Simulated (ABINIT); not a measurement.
# RbCl (Pm-3m): G0W0 in ABINIT against the bands in the screening, part 2 of 2

Wanted: the cheapest bands in the screening that holds the gap of RbCl (Pm-3m).

ABINIT 10.8.3; LDA and many-body steps on it, plane waves. Known limits of the many-body steps: not at the basis limit; no spin-orbit coupling; coarse k mesh.

So far. Step 2 (Screening, 2×2×2 mesh, 16 bands, screening to 106.1 eV): Local fields lower ε∞ by 10 %. On a Γ-centred mesh this coarse the value itself is usually too large, while a short band sum pulls it down. Step 3 (16 bands): The gap on the mesh goes from 4.52 eV to 7.60 eV, a correction of +3.08 eV.

### Step 5. 33 bands

This step: G0W0 on LDA, plane waves, norm-conserving pseudopotentials.

run.abi

```
acell 3*1.0 Angstrom
rprim 
  3.935970510000 0.000000000000 0.000000000000
  0.000000000000 3.935970510000 0.000000000000
  0.000000000000 0.000000000000 3.935970510000
ntypat 2
znucl 37 17
natom 2
typat 1 2
xred 
  0.000000000000 0.000000000000 0.000000000000
  0.500000000000 0.500000000000 0.500000000000
pp_dirpath "pseudos"
pseudos "Rb.upf, Cl.upf"
ecut 24
ngkpt 2 2 2
nshiftk 1
shiftk 0 0 0
kptopt 1
chksymbreak 0
istwfk *1
occopt 1
irdwfk 1
optdriver 4
nband 33
gwcalctyp 0
ecutsigx 24
symsigma 1
nkptgw 2
kptgw 
  0.5000000000 0.5000000000 0.0000000000
  0.0000000000 0.0000000000 0.0000000000
bdgw 
  6 10
  6 11
ecuteps 3.9
irdscr 1
ppmodel 1
indata_prefix "in"
outdata_prefix "out"
tmpdata_prefix "tmp"
```

The run is started by

```bash
$ OMP_NUM_THREADS=1 mpirun -n 4 abinit run.abi > log
```

The program printed:

```text
.Version 10.8.3 of ABINIT. v10.8.2 released Aug 2026.

 Symmetries : space group Pm -3 m (#221); Bravais cP (primitive cubic)
[... echo of the input left out ...]
== DATASET  1 ==================================================================
-   mpi_nproc: 4, omp_nthreads: 1 (-1 if OMP is not activated)

--- !DatasetInfo
iteration_state: {dtset: 1, }
dimensions: {natom: 2, nkpt: 4, mband: 33, nsppol: 1, nspinor: 1, nspden: 1, mpw: 2360, }
cutoff_energies: {ecut:  24.0, pawecutdg:  -1.0, }
electrons: {nelect:   1.60000000E+01, charge:   0.00000000E+00, occopt:   1.00000000E+00, tsmear:   1.00000000E-02, }

 SIGMA: Calculation of the GW corrections

 Based on a program developped by R.W. Godby, V. Olevano, G. Onida, and L. Reining.
 Incorporated in ABINIT by V. Olevano, G.-M. Rignanese, and M. Torrent.
.Using double precision arithmetic ; gwpc =  8

[... cell and pseudopotentials left out ...]
--------------------------------------------------------------------------------

 ==== K-mesh for the wavefunctions ====
 Number of points in the irreducible wedge :     4
[... list of points left out ...]
 Together with 48 symmetry operations and time-reversal symmetry
 yields     8 points in the full Brillouin Zone.

 ==== Q-mesh for screening function ====
 Number of points in the irreducible wedge :     4
[... list of points left out ...]
 Together with 48 symmetry operations and time-reversal symmetry
 yields     8 points in the full Brillouin Zone.

 vcoul_init : cutoff-mode = AUXILIARY_FUNCTION
 q-points for optical limit:   1
     1)      0.000010    0.000020    0.000030
 setmesh: FFT mesh size selected  =    36x   36x   36
          total number of points  =        46656

 Number of electrons calculated from density =   16.0000; Expected =   16.0000
[...]
number of omega for Sigma on real axis              0
 max omega for Sigma on real axis  [eV]           0.00
 zcut for avoiding poles [eV]                     0.10

 EPSILON^-1 parameters (SCR file):
 dimension of the eps^-1 matrix on file            147
 dimension of the eps^-1 matrix used               147
 number of plane-waves for wavefunctions          2325
 number of bands                                    33
 number of q-points in IBZ                           4
 number of frequencies                               2
 number of real frequencies                          1
 number of imag frequencies                          1

 matrix elements of self-energy operator (all in [eV])

 Perturbative Calculation

--- !SelfEnergy_ee
iteration_state: {dtset: 1, }
kpoint     : [   0.500,    0.500,    0.000, ]
spin       : 1
KS_gap     :    5.838
QP_gap     :    8.759
Delta_QP_KS:    2.921
data: !SigmaeeData |
     Band     E0 <VxcDFT>   SigX SigC(E0)      Z dSigC/dE  Sig(E)    E-E0       E
        6  -1.325 -13.412 -17.767   2.875   0.802  -0.246 -14.599  -1.188  -2.512
        7  -1.325 -13.412 -17.767   2.875   0.802  -0.246 -14.599  -1.188  -2.512
        8  -0.461 -14.135 -18.527   2.962   0.803  -0.245 -15.284  -1.149  -1.609
[...]
--- !SelfEnergy_ee
iteration_state: {dtset: 1, }
kpoint     : [   0.000,    0.000,    0.000, ]
spin       : 1
KS_gap     :    4.620
QP_gap     :    7.351
Delta_QP_KS:    2.731
data: !SigmaeeData |
     Band     E0 <VxcDFT>   SigX SigC(E0)      Z dSigC/dE  Sig(E)    E-E0       E
[...]
10   5.467  -8.181  -3.334  -2.714   0.861  -0.161  -6.344   1.838   7.305
       11   5.467  -8.181  -3.334  -2.714   0.861  -0.161  -6.344   1.838   7.305

== END DATASET(S) ==============================================================
================================================================================

 -outvars: echo values of variables after computation  --------
           etotal      0.0000000000E+00
            nband          33
             nkpt           4
          spgroup         221
 [... the other variables as echoed above ...]

 Calculation completed.
```

Elapsed: 2.5 s, on 4 MPI ranks of Arm Neoverse V2, shared host; peak memory 0.11 GiB; 9.5 s of CPU time.

This step gave:

```
G0W0 gap on the points computed              : 7.261 eV
starting gap on the mesh                     : 4.524 eV
k of the valence top                         : 0.5, 0.5, 0
k of the conduction bottom                   : 0, 0, 0
Z at the valence top                         : 0.803
Z at the conduction bottom                   : 0.858
least direct G0W0 gap on the computed points : 7.352 eV
```

Against the run before, the gap moves by −0.342 eV.

### Step 6. Screening, 2×2×2 mesh, 66 bands, screening to 106.1 eV

This step: RPA screening on LDA, plane waves, norm-conserving pseudopotentials.

run.abi, as its differences from that of step 5:

```diff
@@ -23,17 +23,8 @@
 irdwfk 1
-optdriver 4
-nband 33
-gwcalctyp 0
-ecutsigx 24
-symsigma 1
-nkptgw 2
-kptgw 
-  0.5000000000 0.5000000000 0.0000000000
-  0.0000000000 0.0000000000 0.0000000000
-bdgw 
-  6 10
-  6 11
+optdriver 3
+nband 66
 ecuteps 3.9
-irdscr 1
-ppmodel 1
+inclvkb 2
+awtr 1
+symchi 1
 indata_prefix "in"
```

The program printed:

```text
.Version 10.8.3 of ABINIT. v10.8.2 released Aug 2026.

 Symmetries : space group Pm -3 m (#221); Bravais cP (primitive cubic)
[... echo of the input left out ...]
== DATASET  1 ==================================================================
-   mpi_nproc: 4, omp_nthreads: 1 (-1 if OMP is not activated)

--- !DatasetInfo
iteration_state: {dtset: 1, }
dimensions: {natom: 2, nkpt: 4, mband: 66, nsppol: 1, nspinor: 1, nspden: 1, mpw: 2360, }
cutoff_energies: {ecut:  24.0, pawecutdg:  -1.0, }
[...]
--------------------------------------------------------------------------------
[... chi0 elements left out ...]
 For q-point:  0.000010 0.000020 0.000030
  dielectric constant =   3.1325
  dielectric constant without local fields =   3.6227

  Average fulfillment of the sum rule on Im[epsilon] for q-point    1 :     69.06  [%]
[... wings left out ...]
  q-point number  2        q = ( 0.500000, 0.000000, 0.000000) [r.l.u.]
--------------------------------------------------------------------------------
[... chi0 elements left out ...]
  Average fulfillment of the sum rule on Im[epsilon] for q-point    2 :     77.57  [%]

 [... 2 further q-points ...]
```

The job ended after 2.6 s (4 MPI ranks; peak memory 0.1 GiB; 10 s of CPU time).

Numbers from this step:

```yaml
eps_infinity_with_local_fields_on_this_mesh_along_the_program_s_q_direction: 3.132
the_same_without_local_fields: 3.623
plasma_frequency: 19.02 eV
plane_waves_in_the_screening_matrix: 147
```

### Step 7. 66 bands

This step: G0W0 on LDA, plane waves, norm-conserving pseudopotentials.

run.abi, as its differences from that of step 6:

```diff
@@ -23,8 +23,17 @@
 irdwfk 1
-optdriver 3
-nband 66
+optdriver 4
+nband 33
+gwcalctyp 0
+ecutsigx 24
+symsigma 1
+nkptgw 2
+kptgw 
+  0.5000000000 0.5000000000 0.0000000000
+  0.0000000000 0.0000000000 0.0000000000
+bdgw 
+  6 10
+  6 11
 ecuteps 3.9
-inclvkb 2
-awtr 1
-symchi 1
+irdscr 1
+ppmodel 1
 indata_prefix "in"
```

The program printed:

```text
.Version 10.8.3 of ABINIT. v10.8.2 released Aug 2026.

 Symmetries : space group Pm -3 m (#221); Bravais cP (primitive cubic)
[... echo of the input left out ...]
== DATASET  1 ==================================================================
-   mpi_nproc: 4, omp_nthreads: 1 (-1 if OMP is not activated)

--- !DatasetInfo
iteration_state: {dtset: 1, }
dimensions: {natom: 2, nkpt: 4, mband: 33, nsppol: 1, nspinor: 1, nspden: 1, mpw: 2360, }
cutoff_energies: {ecut:  24.0, pawecutdg:  -1.0, }
[...]
Band     E0 <VxcDFT>   SigX SigC(E0)      Z dSigC/dE  Sig(E)    E-E0       E
[...]
10   5.467  -8.181  -3.334  -2.804   0.861  -0.162  -6.423   1.758   7.225
       11   5.467  -8.181  -3.334  -2.804   0.861  -0.162  -6.423   1.758   7.225

== END DATASET(S) ==============================================================
================================================================================

 -outvars: echo values of variables after computation  --------
           etotal      0.0000000000E+00
            nband          33
             nkpt           4
          spgroup         221
 [... the other variables as echoed above ...]

 Calculation completed.
```

Run time: 2.4 s. Hardware: 4 MPI ranks; peak memory 0.11 GiB; 9.5 s of CPU time.

This step gave:

```
G0W0 gap on the points computed              : 7.212 eV
starting gap on the mesh                     : 4.524 eV
k of the valence top                         : 0.5, 0.5, 0
k of the conduction bottom                   : 0, 0, 0
least direct G0W0 gap on the computed points : 7.302 eV
```

Against the run before, the gap moves by −0.049 eV.

### Step 8. Side by side

Times are wall times on 4 MPI ranks of Arm Neoverse V2, shared host, good to a factor of about two. A run's time includes the screening step that it read.

```csv
run,mesh,bands,screening cutoff (eV),DFT gap (eV),gap on the mesh (eV),direct (eV),ε∞ used,time
16 bands,2×2×2,33,106.1,4.524,7.603,7.699,3.07,4.4 s
33 bands,2×2×2,33,106.1,4.524,7.261,7.352,3.13,4.7 s
66 bands,2×2×2,33,106.1,4.524,7.212,7.302,3.13,5 s
```

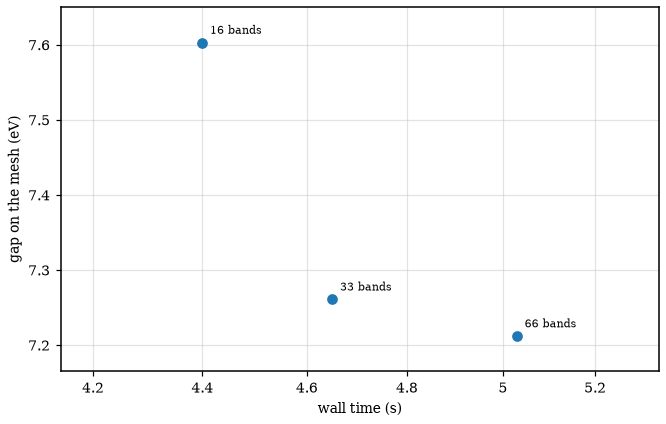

Result against wall time.

### Step 9. Outcome

| Property | Result |
| --- | --- |
| 16 bands | 7.603 eV |
| 33 bands | 7.261 eV |
| 66 bands | 7.212 eV |
| known limits | not at the basis limit; no spin-orbit coupling; coarse k mesh |

**Reading.** The setting moved: bands in the screening. From 16 bands to 66 bands the gap moves by −0.39 eV. The last step still moves it by −0.049 eV. Bands and screening cutoff are coupled, so a series along one setting does not show full convergence. Bands and cutoff are finite, so the gap is not at the basis limit. The miss can reach some tenths of an eV and take either sign; the mesh is an error of its own. In the G0W0 runs levels were corrected at 2 k points alone, so a gap called «on the mesh» is the least over those, and an edge elsewhere would be missed. The 2×2×2 mesh is coarse for this cell, which bears on the long-range parts of exchange and screening. The many-body steps are scalar-relativistic: spin-orbit coupling is not in them.

[Paths, hosts, dates, memory and timing lines, banners, echoed tables and standing remarks are left out of the program output.]

[Logs are printed without paths, hosts, clocks, repeated set-up lines and the standing remarks that a program may print on its own settings, such as how far it seeks lower states.]

[Runs of the session that timed out or met a known fault of the program may be left out.]

[Hosts, paths, dates, database ids (printed as entryN), source tags and the programs' standing remarks are cut or masked in the printed files.]

[G0W0 gaps are taken among the corrected bands and points alone; a level outside them can change the order at an edge.]

[Where the unnamed code stands beside ABINIT at settings called matched, ABINIT's density can come from a denser mesh and the files from another edition; pairs whose starting gaps differed by over 0.03 eV were left out, so agreement reads better than it is.]
